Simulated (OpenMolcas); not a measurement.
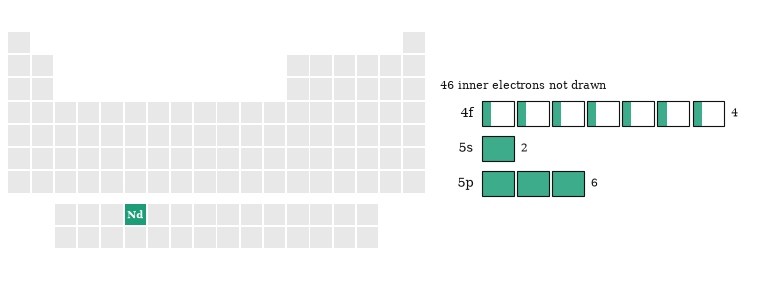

Fig. 1: Left, the place of neodymium in the periodic table; right, the outer shells of the leading configuration of the lowest level: a box for each of the 2l + 1 orbitals, shaded by the share of the shell that is filled, with the electron count at the right.

Multiconfigurational calculation for Nd²⁺ (part 1 of 2)

- system: Nd²⁺, among 6 point charges of −2 e at 2.64 Å, octahedron (Oh), whose field is part of the energies.
- method: state-averaged CASSCF, active space 4 electrons in the shell 4f, basis ANO-RCC-VTZP, DKH2 scalar Hamiltonian, spin-orbit coupling by RASSI with atomic mean-field integrals (OpenMolcas)

**Key numbers**

```tsv
quantity	value
outcome	converged
energy of the lowest spin-free term	−9620.28317 hartree
energy of the lowest spin-orbit level	−9620.29785 hartree
largest spread among components of a term	0.0 cm⁻¹
hardware	1 thread of Arm Neoverse V2, 24 GiB of memory available, shared host
wall time	69 s
```

**Notes**

Without dynamic correlation the splittings between terms come out too large, often by 20 to 50 %. Caveats: high states of lower spin left out of the spin-orbit mixing; point charges have no covalency; spin-free states above about 35,000 cm⁻¹ are left out of the spin-orbit step.

**The input**
```
&GATEWAY
Coord
1

Nd 0.0 0.0 0.0
Basis=ANO-RCC-VTZP
Group=XYZ
NoMove
AngMom=0.0 0.0 0.0
AMFI
XField
3 Angstrom 0
2.640000 0.000000 0.000000 -2.000000
0.000000 2.640000 0.000000 -2.000000
0.000000 0.000000 2.640000 -2.000000
&SEWARD
&RASSCF
FileOrb=start.orb
Symmetry=1
Spin=5
nActEl=4 0 0
Inactive=15 12
Ras2=0 7
CIRoot=35 35 1
SDav=35
CIMx=300
Iter=120 100
PrWF=0.3
OrbListing=Nothing
MaxOrb=0
SupSym
0
1
21 13 14 15 16 17 18 19 29 30 31 32 33 34 35 36 37 38 39 40 41 42
>>> COPY $Project.JobIph JOB001
&RASSCF
FileOrb=start.orb
Symmetry=1
Spin=3
nActEl=4 0 0
Inactive=15 12
Ras2=0 7
CIRoot=162 162 1
SDav=210
CIMx=300
Iter=120 100
PrWF=0.3
OrbListing=Nothing
MaxOrb=0
CIOnly
SupSym
0
1
21 13 14 15 16 17 18 19 29 30 31 32 33 34 35 36 37 38 39 40 41 42
>>> COPY $Project.JobIph JOB002
&RASSCF
FileOrb=start.orb
Symmetry=1
Spin=1
nActEl=4 0 0
Inactive=15 12
Ras2=0 7
CIRoot=162 162 1
SDav=196
CIMx=300
Iter=120 100
PrWF=0.3
OrbListing=Nothing
MaxOrb=0
CIOnly
SupSym
0
1
21 13 14 15 16 17 18 19 29 30 31 32 33 34 35 36 37 38 39 40 41 42
>>> COPY $Project.JobIph JOB003
&RASSI
NrOfJobIphs=3 32 106 31
1 2 3 4 5 6 7 8 9 10 11 12 13 14 15 16 17 18 19 20 21 22 23 24 25 26 27
28 29 30 31 32
1 2 3 4 5 6 7 8 9 10 11 12 13 14 15 16 17 18 19 20 21 22 23 24 25 26 27
28 29 30 31 32 33 34 35 36 37 38 39 40 41 42 43 44 45 46 47 48 49 50 51
52 53 54 55 56 57 58 59 60 61 62 63 64 65 66 67 68 69 70 71 72 73 74 75
76 77 78 79 80 81 82 83 84 85 86 87 88 89 90 91 92 93 94 95 96 97 98 99
100 101 102 103 104 105 106
1 2 3 4 5 6 7 8 9 10 11 12 13 14 15 16 17 18 19 20 21 22 23 24 25 26 27
28 29 30 31
IphNames
JOB001
JOB002
JOB003
EJob
SpinOrbit
DIPRint=1.0
SOCoupling=1000.0
Subsets=2
Property=9
'ANGMOM' 1 'ANGMOM' 2 'ANGMOM' 3 'MLTPL  1' 1 'MLTPL  1' 2 'MLTPL  1' 3
'AMFI' 1 'AMFI' 2 'AMFI' 3
SOProperty=3
'ANGMOM' 1 'ANGMOM' 2 'ANGMOM' 3
```

The file start.orb holds starting orbitals from an earlier step. A driver script formed the levels outside the program, from RASSI's spin-orbit matrix and the active-space energies, averaged over the components of each term or state.

Command:
```bash
OMP_NUM_THREADS=1 MOLCAS_MEM=2252 MOLCAS_PROJECT=a pymolcas a.inp > a.log  # once for each step of the input, in one work folder
```

**Log (extracts)**
```
--- SEWARD ---
Basis set label: ND.ANO-RCC...8S7P5D3F2G1H.

      Electronic valence basis set:
      ------------------
      Associated Effective Charge  60.000000 au
      Associated Actual Charge     60.000000 au
      Nuclear Model: Point charge

      Shell  nPrim  nBasis  Cartesian Spherical Contaminant
         s      25       8        X
         p      22       7        X
         d      15       5                 X
         f      11       3                 X
         g       4       2                 X
         h       2       1                 X
                  Relativistic Douglas-Kroll-Hess integrals:
                    - DKH order of Hamiltonian: 2
                    - DKH order of Properties : 0
                  Atomic mean-field integrals
--- RASSCF ---
Wave function specifications:
      -----------------------------

      Number of closed shell electrons          54
      Number of electrons in active shells       4
      Max number of holes in RAS1 space          0
      Max nr of electrons in RAS3 space          0
      Number of inactive orbitals               27
      Number of active orbitals                  7
      Number of secondary orbitals              70
      Spin quantum number                      2.0
      State symmetry                             1
Orbital specifications:
      -----------------------

      Symmetry species                           1   2
                                                ag  au
      Frozen orbitals                            0   0
      Inactive orbitals                         15  12
      Active orbitals                            0   7
      RAS1 orbitals                              0   0
      RAS2 orbitals                              0   7
      RAS3 orbitals                              0   0
      Secondary orbitals                        36  34
      Deleted orbitals                           0   0
      Number of basis functions                 51  53
      Number of CSFs                            35
      Number of root(s) required                35
      Iter CI   SX   CI       RASSCF       Energy    max ROT     max BLB   max BLB  Level Ln srch  Step   QN
          iter iter root      energy       change     param      element    value   shift minimum  type update
 Nr of preliminary CI iterations:   1
      Total energies have been shifted. Add                -9000.00 au
        1   1   19    0  -620.20970444    0.00E+00   1.56E-01*  15  18 1 -7.05E-02*  0.00   0.00    SX    NO
        2   1   15    0  -620.18635402    2.34E-02*  1.81E-01*  15  18 1  8.67E-02*  0.00   0.00    SX    NO
        3   1   19    0  -620.18532287    1.03E-03*  2.62E-01*  15  18 1 -1.11E-01*  0.00   0.00    SX    NO
        4   1   14    0  -620.10201455    8.33E-02* -2.50E-01*  15  18 1  1.65E-01*  0.00   0.00    SX    NO
        5   1   19    0  -620.15349236   -5.15E-02* -1.15E-01*  15  18 1 -1.77E-01*  0.00   0.56    SX   YES
        6   1   15    0  -620.21606761   -6.26E-02*  4.25E-02   15  18 1 -1.73E-02*  0.00   0.90    QN   YES
        7   1   16    0  -620.22072353   -4.66E-03* -9.87E-03    9  18 1 -1.02E-02*  0.00   1.02    QN   YES
        8   1   13    0  -620.22129216   -5.69E-04*  5.60E-03   10  24 1 -2.29E-03*  0.00   1.09    QN   YES
        9   1   12    0  -620.22130686   -1.47E-05*  2.78E-03   14  30 2 -9.89E-04*  0.00   0.67    QN   YES
       10   1   11    0  -620.22131269   -5.83E-06*  2.95E-04   14  37 2  1.47E-04*  0.00   0.96    QN   YES
       11   1   10    0  -620.22131274   -4.53E-08* -9.16E-05   14  37 2 -5.08E-05   0.00   0.62    QN   YES
       12   1    7    0  -620.22131277   -3.08E-08*  6.03E-06   11  24 2 -5.62E-06   0.00   0.99    QN   YES
       13   1    5    0  -620.22131277   -2.47E-10  -3.52E-06   12  25 2 -1.32E-06   0.00   1.27    QN   YES
      Convergence after 13 iterations
       14   1    5    0  -620.22131277   -2.73E-11  -3.52E-06   12  28 2 -3.29E-07   0.00   1.27    QN   YES
      Natural orbitals and occupation numbers for root  1
      sym 2:   0.579157   0.807693   0.484945   0.484945   0.579157   0.579157   0.484945
      Natural orbitals and occupation numbers for root  2
      sym 2:   0.891593   0.823744   0.203026   0.428802   0.540744   0.499958   0.612133
      Natural orbitals and occupation numbers for root  3
      sym 2:   0.428819   0.823748   0.891590   0.540733   0.612109   0.499983   0.203018
::    RASSCF root number  1 Total energy:  -9620.28316874
::    RASSCF root number  2 Total energy:  -9620.28283611
::    RASSCF root number  3 Total energy:  -9620.28283611
::    RASSCF root number  4 Total energy:  -9620.28283611
::    RASSCF root number  5 Total energy:  -9620.28258458
::    RASSCF root number  6 Total energy:  -9620.28258458
::    RASSCF root number  7 Total energy:  -9620.28258458
::    RASSCF root number  8 Total energy:  -9620.28066946
::    RASSCF root number  9 Total energy:  -9620.28064847
::    RASSCF root number 10 Total energy:  -9620.28064847
::    RASSCF root number 11 Total energy:  -9620.28064847
::    RASSCF root number 12 Total energy:  -9620.28064307
::    RASSCF root number 13 Total energy:  -9620.28064307
::    RASSCF root number 14 Total energy:  -9620.22305843
::    RASSCF root number 15 Total energy:  -9620.22181112
::    RASSCF root number 16 Total energy:  -9620.22181112
::    RASSCF root number 17 Total energy:  -9620.22181112
::    RASSCF root number 18 Total energy:  -9620.22157466
::    RASSCF root number 19 Total energy:  -9620.22025628
::    RASSCF root number 20 Total energy:  -9620.22025628
::    RASSCF root number 21 Total energy:  -9620.22025628
::    RASSCF root number 22 Total energy:  -9620.18948332
::    RASSCF root number 23 Total energy:  -9620.18813738
::    RASSCF root number 24 Total energy:  -9620.18813738
::    RASSCF root number 25 Total energy:  -9620.18813738
::    RASSCF root number 26 Total energy:  -9620.18701653
::    RASSCF root number 27 Total energy:  -9620.18701653
::    RASSCF root number 28 Total energy:  -9620.18410352
::    RASSCF root number 29 Total energy:  -9620.18410352
::    RASSCF root number 30 Total energy:  -9620.18410352
--- RASSCF ---
Wave function specifications:
      -----------------------------

      Number of closed shell electrons          54
      Number of electrons in active shells       4
      Max number of holes in RAS1 space          0
      Max nr of electrons in RAS3 space          0
      Number of inactive orbitals               27
      Number of active orbitals                  7
      Number of secondary orbitals              70
      Spin quantum number                      1.0
      State symmetry                             1
Orbital specifications:
      -----------------------

      Symmetry species                           1   2
                                                ag  au
      Frozen orbitals                            0   0
      Inactive orbitals                         15  12
      Active orbitals                            0   7
      RAS1 orbitals                              0   0
      RAS2 orbitals                              0   7
      RAS3 orbitals                              0   0
      Secondary orbitals                        36  34
      Deleted orbitals                           0   0
      Number of basis functions                 51  53
      Number of CSFs                           210
      Number of root(s) required               162
      Iter CI   SX   CI       RASSCF       Energy    max ROT     max BLB   max BLB  Level Ln srch  Step   QN
          iter iter root      energy       change     param      element    value   shift minimum  type update
 Nr of preliminary CI iterations:   1
        1   1    0    0 -9620.13977101    0.00E+00   0.00E+00   16  32 2 -7.42E-03*  0.00   0.00    SX    NO
      Natural orbitals and occupation numbers for root  1
      sym 2:   0.616074   0.616039   0.537845   0.502265   0.616074   0.573857   0.537847
      Natural orbitals and occupation numbers for root  2
      sym 2:   0.573911   0.615684   0.502497   0.538218   0.616057   0.615876   0.537758
      Natural orbitals and occupation numbers for root  3
      sym 2:   0.615876   0.615685   0.537757   0.538218   0.573911   0.616057   0.502496
::    RASSCF root number  1 Total energy:  -9620.21060765
::    RASSCF root number  2 Total energy:  -9620.21060765
::    RASSCF root number  3 Total energy:  -9620.21060765
::    RASSCF root number  4 Total energy:  -9620.21055284
::    RASSCF root number  5 Total energy:  -9620.21055284
::    RASSCF root number  6 Total energy:  -9620.21055284
::    RASSCF root number  7 Total energy:  -9620.21038078
::    RASSCF root number  8 Total energy:  -9620.21029622
::    RASSCF root number  9 Total energy:  -9620.21029622
::    RASSCF root number 10 Total energy:  -9620.21029622
::    RASSCF root number 11 Total energy:  -9620.21028889
::    RASSCF root number 12 Total energy:  -9620.21028889
::    RASSCF root number 13 Total energy:  -9620.21028889
::    RASSCF root number 14 Total energy:  -9620.21027447
::    RASSCF root number 15 Total energy:  -9620.21027447
::    RASSCF root number 16 Total energy:  -9620.19230152
::    RASSCF root number 17 Total energy:  -9620.19230152
::    RASSCF root number 18 Total energy:  -9620.19230152
::    RASSCF root number 19 Total energy:  -9620.19215875
::    RASSCF root number 20 Total energy:  -9620.19215875
::    RASSCF root number 21 Total energy:  -9620.18980226
::    RASSCF root number 22 Total energy:  -9620.18980226
::    RASSCF root number 23 Total energy:  -9620.18980226
::    RASSCF root number 24 Total energy:  -9620.18895729
::    RASSCF root number 25 Total energy:  -9620.18895729
::    RASSCF root number 26 Total energy:  -9620.18895729
::    RASSCF root number 27 Total energy:  -9620.18494862
::    RASSCF root number 28 Total energy:  -9620.18456415
::    RASSCF root number 29 Total energy:  -9620.18456415
::    RASSCF root number 30 Total energy:  -9620.18456415
--- RASSCF ---
Wave function specifications:
      -----------------------------

      Number of closed shell electrons          54
      Number of electrons in active shells       4
      Max number of holes in RAS1 space          0
      Max nr of electrons in RAS3 space          0
      Number of inactive orbitals               27
      Number of active orbitals                  7
      Number of secondary orbitals              70
      Spin quantum number                      0.0
      State symmetry                             1
Orbital specifications:
      -----------------------

      Symmetry species                           1   2
                                                ag  au
      Frozen orbitals                            0   0
      Inactive orbitals                         15  12
      Active orbitals                            0   7
      RAS1 orbitals                              0   0
      RAS2 orbitals                              0   7
      RAS3 orbitals                              0   0
      Secondary orbitals                        36  34
      Deleted orbitals                           0   0
      Number of basis functions                 51  53
      Number of CSFs                           196
      Number of root(s) required               162
      Iter CI   SX   CI       RASSCF       Energy    max ROT     max BLB   max BLB  Level Ln srch  Step   QN
          iter iter root      energy       change     param      element    value   shift minimum  type update
 Nr of preliminary CI iterations:   1
        1   1    0    0 -9620.07909705    0.00E+00   0.00E+00   16  32 2 -1.29E-02*  0.00   0.00    SX    NO
      Natural orbitals and occupation numbers for root  1
      sym 2:   0.784828   0.283480   0.349724   0.615525   0.749815   0.925310   0.291318
      Natural orbitals and occupation numbers for root  2
      sym 2:   0.855142   0.291318   0.482760   0.216963   0.890155   0.714657   0.549006
      Natural orbitals and occupation numbers for root  3
      sym 2:   0.836289   0.341722   0.574788   0.157029   0.836302   0.679133   0.574737
::    RASSCF root number  1 Total energy:  -9620.16697891
::    RASSCF root number  2 Total energy:  -9620.16697891
::    RASSCF root number  3 Total energy:  -9620.16692378
::    RASSCF root number  4 Total energy:  -9620.16692378
::    RASSCF root number  5 Total energy:  -9620.16692378
::    RASSCF root number  6 Total energy:  -9620.16683450
::    RASSCF root number  7 Total energy:  -9620.16683450
::    RASSCF root number  8 Total energy:  -9620.16683450
::    RASSCF root number  9 Total energy:  -9620.16677495
::    RASSCF root number 10 Total energy:  -9620.16665350
::    RASSCF root number 11 Total energy:  -9620.16665350
::    RASSCF root number 12 Total energy:  -9620.16663408
::    RASSCF root number 13 Total energy:  -9620.16663408
::    RASSCF root number 14 Total energy:  -9620.16663408
::    RASSCF root number 15 Total energy:  -9620.16638574
::    RASSCF root number 16 Total energy:  -9620.16638574
::    RASSCF root number 17 Total energy:  -9620.16638574
::    RASSCF root number 18 Total energy:  -9620.15490923
::    RASSCF root number 19 Total energy:  -9620.15490923
::    RASSCF root number 20 Total energy:  -9620.15307639
::    RASSCF root number 21 Total energy:  -9620.15307639
::    RASSCF root number 22 Total energy:  -9620.15307639
::    RASSCF root number 23 Total energy:  -9620.14678419
::    RASSCF root number 24 Total energy:  -9620.14678419
::    RASSCF root number 25 Total energy:  -9620.14678419
::    RASSCF root number 26 Total energy:  -9620.14288573
::    RASSCF root number 27 Total energy:  -9620.14288573
::    RASSCF root number 28 Total energy:  -9620.14162133
::    RASSCF root number 29 Total energy:  -9620.14162133
::    RASSCF root number 30 Total energy:  -9620.14162133
```

(Continued in part 2.)
